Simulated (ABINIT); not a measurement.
**LuBi2O4Cl (P4/mmm): G0W0 on several meshes in ABINIT**

How does the mesh move the gap of LuBi2O4Cl (P4/mmm)?

Method: PBEsol and many-body steps on it, plane waves, in ABINIT 10.8.3.

**1. Starting point**

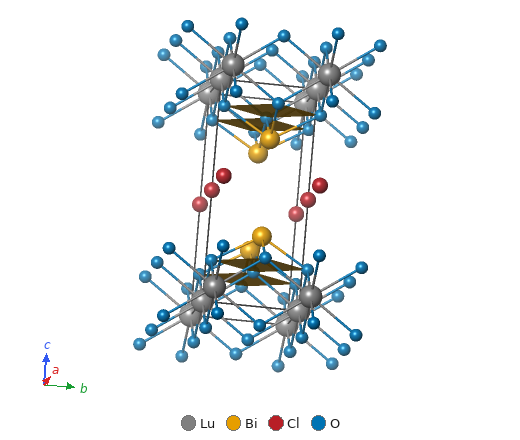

Start, viewed from a free direction; lutetium grey, bismuth orange, chlorine red, oxygen blue. 2×1×1 cells are drawn. Some periodic images of atoms are drawn too.

The cell and positions come from the Crystallography Open Database and are kept as given unless a step says otherwise. Spin-orbit coupling is left out unless a step names it.

**2. Empty states on the mesh, 4×4×2 mesh, 235 bands**

This step: ABINIT 10.8.3; DFT, PBEsol, plane waves, norm-conserving pseudopotentials.

The sums over transitions need many empty states on a uniform mesh; this step solves for them.

Input file run.abi:

```
acell 3*1.0 Angstrom
rprim 
  3.823200000000 0.000000000000 0.000000000000
  0.000000000000 3.823200000000 0.000000000000
  0.000000000000 0.000000000000 8.856000000000
ntypat 4
znucl 71 83 17 8
natom 8
typat 1 2 2 3 4 4 4 4
xred 
  0.000000000000 0.000000000000 0.000000000000
  0.500000000000 0.500000000000 0.719300000000
  0.500000000000 0.500000000000 0.280700000000
  0.000000000000 0.000000000000 0.500000000000
  0.500000000000 0.000000000000 0.848000000000
  0.000000000000 0.500000000000 0.848000000000
  0.500000000000 0.000000000000 0.152000000000
  0.000000000000 0.500000000000 0.152000000000
pp_dirpath "pseudos"
pseudos "Lu.upf, Bi.upf, Cl.upf, O.upf"
ecut 46
ngkpt 4 4 2
nshiftk 1
shiftk 0 0 0
kptopt 1
chksymbreak 0
iscf -2
irdden 1
istwfk *1
nband 235
nbdbuf 20
tolwfr 1e-09
nstep 60
prtvol 0
indata_prefix "in"
outdata_prefix "out"
tmpdata_prefix "tmp"
```

The run is started by

```sh
OMP_NUM_THREADS=1 mpirun -n 8 abinit run.abi > log
```

Numbers of over 12 decimals in the logs are rounded to 6 here.

The program printed:

```text
.Version 10.8.3 of ABINIT. v10.8.2 released Aug 2026.

 Symmetries : space group P4/m m m (#123); Bravais tP (primitive tetrag.)
[... echo of the input left out ...]
== DATASET  1 ==================================================================
-   mpi_nproc: 8, omp_nthreads: 1 (-1 if OMP is not activated)
-    --> not optimal distribution: autoparal keyword recommended in input file <--

--- !DatasetInfo
iteration_state: {dtset: 1, }
dimensions: {natom: 8, nkpt: 12, mband: 235, nsppol: 1, nspinor: 1, nspden: 1, mpw: 13080, }
cutoff_energies: {ecut:  46.0, pawecutdg:  -1.0, }
[...]
2.51117    2.51351    2.52863    2.53930    2.53930    2.58011    2.58910    2.61211
   2.61211    2.61372    2.61372    2.64823    2.65004    2.65106    2.65868    2.67898
   2.70837    2.70910    2.71118
 prteigrs : prtvol=0 or 1, do not print more k-points.

== END DATASET(S) ==============================================================
================================================================================

 -outvars: echo values of variables after computation  --------
            nband         235
             nkpt          12
          spgroup         123
 [... the other variables as echoed above ...]

 Calculation completed.
```

Wall time 10 min (8 MPI ranks of Arm Neoverse N1, shared host); peak memory 1.3 GiB; 81 min of CPU time.

Numbers from this step:

- gap: 1.089 eV
- k of the valence top: 0.5, 0.5, 0
- k of the conduction bottom: 0, 0, 0
- least direct gap: 1.474 eV
- k points computed: 12
- lowest point of the top converged band, above the valence top: 62.1187 eV

On this mesh the gap is 1.089 eV.

The density comes from a self-consistent run that is not shown.

**3. Screening, 4×4×2 mesh, 113 bands, screening to 98 eV**

The RPA dielectric matrix is built and inverted for each q.

This step: RPA screening on PBEsol, plane waves, norm-conserving pseudopotentials.

run.abi, as its differences from that of step 2:

```diff
@@ -26,10 +26,11 @@
 chksymbreak 0
-iscf -2
-irdden 1
 istwfk *1
-nband 235
-nbdbuf 20
-tolwfr 1e-09
-nstep 60
-prtvol 0
+occopt 1
+irdwfk 1
+optdriver 3
+nband 113
+ecuteps 3.6
+inclvkb 2
+awtr 1
+symchi 1
 indata_prefix "in"
```

The program printed:

```text
.Version 10.8.3 of ABINIT. v10.8.2 released Aug 2026.

 Symmetries : space group P4/m m m (#123); Bravais tP (primitive tetrag.)
[... echo of the input left out ...]
== DATASET  1 ==================================================================
-   mpi_nproc: 8, omp_nthreads: 1 (-1 if OMP is not activated)

--- !DatasetInfo
iteration_state: {dtset: 1, }
dimensions: {natom: 8, nkpt: 12, mband: 113, nsppol: 1, nspinor: 1, nspden: 1, mpw: 13080, }
cutoff_energies: {ecut:  46.0, pawecutdg:  -1.0, }
electrons: {nelect:   8.60000000E+01, charge:   0.00000000E+00, occopt:   1.00000000E+00, tsmear:   1.00000000E-02, }

 SCREENING: Calculation of the susceptibility and dielectric matrices

 Based on a program developped by R.W. Godby, V. Olevano, G. Onida, and L. Reining.
 Incorporated in ABINIT by V. Olevano, G.-M. Rignanese, and M. Torrent.
.Using double precision arithmetic ; gwpc =  8

[... cell and pseudopotentials left out ...]
--------------------------------------------------------------------------------

 ==== K-mesh for the wavefunctions ====
 Number of points in the irreducible wedge :    12
[... list of points left out ...]
 Together with 16 symmetry operations and time-reversal symmetry
 yields    32 points in the full Brillouin Zone.

 ==== Q-mesh for the screening function ====
 Number of points in the irreducible wedge :    12
[... list of points left out ...]
 Together with 16 symmetry operations and time-reversal symmetry
 yields    32 points in the full Brillouin Zone.

 setmesh: FFT mesh size selected  =    30x   30x   72
          total number of points  =        64800

 vcoul_init : cutoff-mode = AUXILIARY_FUNCTION
 q-points for optical limit:   1
     1)      0.000010    0.000020    0.000030

- screening: taking advantage of time-reversal symmetry
- Maximum band index for partially occupied states nbvw = 43
- Remaining bands to be divided among processors   nbcw = 70
- Number of bands treated by each node ~8

 Number of electrons calculated from density =   86.0000; Expected =   86.0000
 average of density, n =  0.098449
 r_s =    1.3435
 omega_plasma =   30.2664 [eV]

 calculating chi0 at frequencies [eV] :
  1    0.000000E+00    0.000000E+00
  2    0.000000E+00    3.026640E+01

--------------------------------------------------------------------------------
  q-point number  1        q = ( 0.000000, 0.000000, 0.000000) [r.l.u.]
--------------------------------------------------------------------------------
[... chi0 elements left out ...]
 For q-point:  0.000010 0.000020 0.000030
  dielectric constant =   5.9214
  dielectric constant without local fields =   6.6577

  Average fulfillment of the sum rule on Im[epsilon] for q-point    1 :     45.26  [%]
[... wings left out ...]
  q-point number  2        q = ( 0.250000, 0.000000, 0.000000) [r.l.u.]
--------------------------------------------------------------------------------
[... chi0 elements left out ...]
  Average fulfillment of the sum rule on Im[epsilon] for q-point    2 :     52.62  [%]

 [... 10 further q-points ...]
```

Elapsed: 5.2 min, on 8 MPI ranks; peak memory 7.9 GiB.

This step gave:

```
ε∞ with local fields, on this mesh, along the program's q direction : 5.921
the same without local fields                                       : 6.658
plasma frequency                                                    : 30.27 eV
plane waves in the screening matrix                                 : 267
```

Local fields lower ε∞ by 11 %. On a Γ-centred mesh this coarse the value itself is usually too large, while a short band sum pulls it down.

**4. 4×4×2**

The self-energy is evaluated for the states that the input lists, and the levels follow from it, in one-shot runs by the linearised quasiparticle equation.

This step: G0W0 on PBEsol, plane waves, norm-conserving pseudopotentials.

run.abi, as its differences from that of step 3:

```diff
@@ -29,8 +29,17 @@
 irdwfk 1
-optdriver 3
+optdriver 4
 nband 113
+gwcalctyp 0
+ecutsigx 46
+symsigma 1
+nkptgw 2
+kptgw 
+  0.5000000000 0.5000000000 0.0000000000
+  0.0000000000 0.0000000000 0.0000000000
+bdgw 
+  42 45
+  41 45
 ecuteps 3.6
-inclvkb 2
-awtr 1
-symchi 1
+irdscr 1
+ppmodel 1
 indata_prefix "in"
```

The program printed:

```text
.Version 10.8.3 of ABINIT. v10.8.2 released Aug 2026.

 Symmetries : space group P4/m m m (#123); Bravais tP (primitive tetrag.)
[... echo of the input left out ...]
== DATASET  1 ==================================================================
-   mpi_nproc: 8, omp_nthreads: 1 (-1 if OMP is not activated)

--- !DatasetInfo
iteration_state: {dtset: 1, }
dimensions: {natom: 8, nkpt: 12, mband: 113, nsppol: 1, nspinor: 1, nspden: 1, mpw: 13080, }
cutoff_energies: {ecut:  46.0, pawecutdg:  -1.0, }
electrons: {nelect:   8.60000000E+01, charge:   0.00000000E+00, occopt:   1.00000000E+00, tsmear:   1.00000000E-02, }

 SIGMA: Calculation of the GW corrections

 Based on a program developped by R.W. Godby, V. Olevano, G. Onida, and L. Reining.
 Incorporated in ABINIT by V. Olevano, G.-M. Rignanese, and M. Torrent.
.Using double precision arithmetic ; gwpc =  8

[... cell and pseudopotentials left out ...]
--------------------------------------------------------------------------------

 ==== K-mesh for the wavefunctions ====
 Number of points in the irreducible wedge :    12
[... list of points left out ...]
 Together with 16 symmetry operations and time-reversal symmetry
 yields    32 points in the full Brillouin Zone.

 ==== Q-mesh for screening function ====
 Number of points in the irreducible wedge :    12
[... list of points left out ...]
 Together with 16 symmetry operations and time-reversal symmetry
 yields    32 points in the full Brillouin Zone.

 vcoul_init : cutoff-mode = AUXILIARY_FUNCTION
 q-points for optical limit:   1
     1)      0.000010    0.000020    0.000030
 setmesh: FFT mesh size selected  =    45x   45x  108
          total number of points  =       218700

 Number of electrons calculated from density =   86.0000; Expected =   86.0000
 average of density, n =  0.098449
 r_s =    1.3435
 omega_plasma =   30.2664 [eV]

 === KS Band Gaps ===
  >>>> For spin  1
   Minimum direct gap =   1.4738 [eV], located at k-point      :   0.0000  0.0000  0.0000
   Fundamental gap    =   1.0891 [eV], Top of valence bands at :   0.5000  0.5000  0.0000
                                       Bottom of conduction at :   0.0000  0.0000  0.0000
 SIGMA fundamental parameters:
 PLASMON POLE MODEL  1
 number of plane-waves for SigmaX                12987
 number of plane-waves for SigmaC and W            267
 number of plane-waves for wavefunctions         12987
 number of bands                                   113
 number of independent spin polarizations            1
 number of spinorial components                      1
 number of k-points in IBZ                          12
 number of q-points in IBZ                          12
 number of symmetry operations                      16
 number of k-points in BZ                           32
 number of q-points in BZ                           32
 number of frequencies for dSigma/dE                 9
 frequency step for dSigma/dE [eV]                0.25
 number of omega for Sigma on real axis              0
 max omega for Sigma on real axis  [eV]           0.00
 zcut for avoiding poles [eV]                     0.10

 EPSILON^-1 parameters (SCR file):
 dimension of the eps^-1 matrix on file            267
 dimension of the eps^-1 matrix used               267
 number of plane-waves for wavefunctions         12987
 number of bands                                   113
 number of q-points in IBZ                          12
 number of frequencies                               2
 number of real frequencies                          1
 number of imag frequencies                          1

 matrix elements of self-energy operator (all in [eV])

 Perturbative Calculation

--- !SelfEnergy_ee
iteration_state: {dtset: 1, }
kpoint     : [   0.500,    0.500,    0.000, ]
spin       : 1
KS_gap     :    3.651
QP_gap     :    4.019
Delta_QP_KS:    0.368
data: !SigmaeeData |
     Band     E0 <VxcDFT>   SigX SigC(E0)      Z dSigC/dE  Sig(E)    E-E0       E
       42   4.544 -20.267 -24.608   4.765   0.774  -0.292 -19.939   0.328   4.872
       43   5.369 -22.597 -27.351   5.567   0.778  -0.286 -21.965   0.632   6.001
       44   9.020 -13.637 -10.026  -2.402   0.827  -0.209 -12.637   1.000  10.020
       45   9.020 -13.637 -10.026  -2.402   0.827  -0.209 -12.637   1.000  10.020

--- !SelfEnergy_ee
iteration_state: {dtset: 1, }
kpoint     : [   0.000,    0.000,    0.000, ]
spin       : 1
KS_gap     :    1.474
QP_gap     :    1.641
Delta_QP_KS:    0.167
data: !SigmaeeData |
     Band     E0 <VxcDFT>   SigX SigC(E0)      Z dSigC/dE  Sig(E)    E-E0       E
       41   4.581 -21.759 -26.667   5.471   0.775  -0.290 -21.323   0.436   5.017
       42   4.581 -21.759 -26.667   5.471   0.775  -0.290 -21.323   0.436   5.017
       43   4.985 -19.901 -23.631   4.151   0.788  -0.270 -19.569   0.332   5.316
       44   6.458 -11.579  -8.544  -2.443   0.843  -0.187 -11.080   0.499   6.957
       45   9.198 -12.684  -9.281  -2.619   0.836  -0.196 -12.029   0.655   9.853

== END DATASET(S) ==============================================================
================================================================================

 -outvars: echo values of variables after computation  --------
           etotal      0.0000000000E+00
            nband         113
             nkpt          12
          spgroup         123
 [... the other variables as echoed above ...]

 Calculation completed.
```

Wall time 28 s (8 MPI ranks); peak memory 4 GiB.

This step gave:

- G0W0 gap on the points computed: 0.9560 eV
- starting gap on the mesh: 1.089 eV
- k of the valence top: 0.5, 0.5, 0
- k of the conduction bottom: 0, 0, 0
- Z at the valence top: 0.778
- Z at the conduction bottom: 0.843
- least direct G0W0 gap on the computed points: 1.641 eV

The gap on the mesh goes from 1.09 eV to 0.96 eV, a correction of −0.13 eV.

**5. Empty states on the mesh, 2×2×1 mesh, 123 bands**

This step: DFT, PBEsol, plane waves, norm-conserving pseudopotentials.

run.abi, as its differences from that of step 4:

```diff
@@ -21,3 +21,3 @@
 ecut 46
-ngkpt 4 4 2
+ngkpt 2 2 1
 nshiftk 1
@@ -26,20 +26,10 @@
 chksymbreak 0
+iscf -2
+irdden 1
 istwfk *1
-occopt 1
-irdwfk 1
-optdriver 4
-nband 113
-gwcalctyp 0
-ecutsigx 46
-symsigma 1
-nkptgw 2
-kptgw 
-  0.5000000000 0.5000000000 0.0000000000
-  0.0000000000 0.0000000000 0.0000000000
-bdgw 
-  42 45
-  41 45
-ecuteps 3.6
-irdscr 1
-ppmodel 1
+nband 123
+nbdbuf 10
+tolwfr 1e-09
+nstep 60
+prtvol 0
 indata_prefix "in"
```

The run is started by

```sh
OMP_NUM_THREADS=2 mpirun -n 3 abinit run.abi > log
```

The program printed:

```text
.Version 10.8.3 of ABINIT. v10.8.2 released Aug 2026.

 Symmetries : space group P4/m m m (#123); Bravais tP (primitive tetrag.)
[... echo of the input left out ...]
== DATASET  1 ==================================================================
-   mpi_nproc: 3, omp_nthreads: 2 (-1 if OMP is not activated)

--- !DatasetInfo
iteration_state: {dtset: 1, }
dimensions: {natom: 8, nkpt: 3, mband: 123, nsppol: 1, nspinor: 1, nspden: 1, mpw: 13050, }
cutoff_energies: {ecut:  46.0, pawecutdg:  -1.0, }
[...]
1.33562    1.34671    1.34788    1.36234    1.36234    1.39606    1.40608    1.40608
   1.40673    1.40673    1.43474    1.46776    1.46776    1.49967    1.51082    1.52976
   1.55062    1.56334    1.57080
 prteigrs : prtvol=0 or 1, do not print more k-points.

== END DATASET(S) ==============================================================
================================================================================

 -outvars: echo values of variables after computation  --------
            nband         123
             nkpt           3
          spgroup         123
 [... the other variables as echoed above ...]

 Calculation completed.
```

Elapsed: 86 s, on 3 MPI ranks; peak memory 0.41 GiB.

This step gave:

```yaml
gap: 1.089 eV
k_of_the_valence_top: 0.5, 0.5, 0
k_of_the_conduction_bottom: 0, 0, 0
least_direct_gap: 1.474 eV
k_points_computed: 3
lowest_point_of_the_top_converged_band_above_the_valence_top: 31.36 eV
```

On this mesh the gap is 1.089 eV.

**6. Screening, 2×2×1 mesh, 113 bands, screening to 98 eV**

This step: RPA screening on PBEsol, plane waves, norm-conserving pseudopotentials.

run.abi, as its differences from that of step 5:

```diff
@@ -26,10 +26,11 @@
 chksymbreak 0
-iscf -2
-irdden 1
 istwfk *1
-nband 123
-nbdbuf 10
-tolwfr 1e-09
-nstep 60
-prtvol 0
+occopt 1
+irdwfk 1
+optdriver 3
+nband 113
+ecuteps 3.6
+inclvkb 2
+awtr 1
+symchi 1
 indata_prefix "in"
```

The run is started by

```sh
OMP_NUM_THREADS=1 mpirun -n 8 abinit run.abi > log
```

The program printed:

```text
.Version 10.8.3 of ABINIT. v10.8.2 released Aug 2026.

 Symmetries : space group P4/m m m (#123); Bravais tP (primitive tetrag.)
[... echo of the input left out ...]
== DATASET  1 ==================================================================
-   mpi_nproc: 8, omp_nthreads: 1 (-1 if OMP is not activated)

--- !DatasetInfo
iteration_state: {dtset: 1, }
dimensions: {natom: 8, nkpt: 3, mband: 113, nsppol: 1, nspinor: 1, nspden: 1, mpw: 13050, }
cutoff_energies: {ecut:  46.0, pawecutdg:  -1.0, }
electrons: {nelect:   8.60000000E+01, charge:   0.00000000E+00, occopt:   1.00000000E+00, tsmear:   1.00000000E-02, }

 SCREENING: Calculation of the susceptibility and dielectric matrices

 Based on a program developped by R.W. Godby, V. Olevano, G. Onida, and L. Reining.
 Incorporated in ABINIT by V. Olevano, G.-M. Rignanese, and M. Torrent.
.Using double precision arithmetic ; gwpc =  8

[... cell and pseudopotentials left out ...]
--------------------------------------------------------------------------------

 ==== K-mesh for the wavefunctions ====
 Number of points in the irreducible wedge :     3
[... list of points left out ...]
 Together with 16 symmetry operations and time-reversal symmetry
 yields     4 points in the full Brillouin Zone.

 ==== Q-mesh for the screening function ====
 Number of points in the irreducible wedge :     3
[... list of points left out ...]
 Together with 16 symmetry operations and time-reversal symmetry
 yields     4 points in the full Brillouin Zone.

 setmesh: FFT mesh size selected  =    30x   30x   72
          total number of points  =        64800

 vcoul_init : cutoff-mode = AUXILIARY_FUNCTION
 q-points for optical limit:   1
     1)      0.000010    0.000020    0.000030

- screening: taking advantage of time-reversal symmetry
- Maximum band index for partially occupied states nbvw = 43
- Remaining bands to be divided among processors   nbcw = 70
- Number of bands treated by each node ~8

 Number of electrons calculated from density =   86.0000; Expected =   86.0000
 average of density, n =  0.098449
 r_s =    1.3435
 omega_plasma =   30.2664 [eV]

 calculating chi0 at frequencies [eV] :
  1    0.000000E+00    0.000000E+00
  2    0.000000E+00    3.026640E+01

--------------------------------------------------------------------------------
  q-point number  1        q = ( 0.000000, 0.000000, 0.000000) [r.l.u.]
--------------------------------------------------------------------------------
[... chi0 elements left out ...]
 For q-point:  0.000010 0.000020 0.000030
  dielectric constant =   9.0620
  dielectric constant without local fields =   9.9991

  Average fulfillment of the sum rule on Im[epsilon] for q-point    1 :     45.13  [%]
[... wings left out ...]
  q-point number  2        q = ( 0.500000, 0.000000, 0.000000) [r.l.u.]
--------------------------------------------------------------------------------
[... chi0 elements left out ...]
  Average fulfillment of the sum rule on Im[epsilon] for q-point    2 :     45.94  [%]

 [... 1 further q-points ...]
```

It took 45 s on 8 MPI ranks; peak memory 3.7 GiB; 6 min of CPU time.

This step gave:

- ε∞ with local fields, on this mesh, along the program's q direction: 9.062
- the same without local fields: 9.999
- plasma frequency: 30.27 eV
- plane waves in the screening matrix: 267

(Continued in part 2 of 2.)

[Paths, hosts, dates, memory and timing lines, banners, echoed tables and standing remarks are left out of the program output.]

[Logs are printed without paths, hosts, clocks, repeated set-up lines and the standing remarks that a program may print on its own settings, such as how far it seeks lower states.]

[Runs of the session that timed out or met a known fault of the program may be left out.]

[Hosts, paths, dates, database ids (printed as entryN), source tags and the programs' standing remarks are cut or masked in the printed files.]

[G0W0 gaps are taken among the corrected bands and points alone; a level outside them can change the order at an edge.]

[Where the unnamed code stands beside ABINIT at settings called matched, ABINIT's density can come from a denser mesh and the files from another edition; pairs whose starting gaps differed by over 0.03 eV were left out, so agreement reads better than it is.]
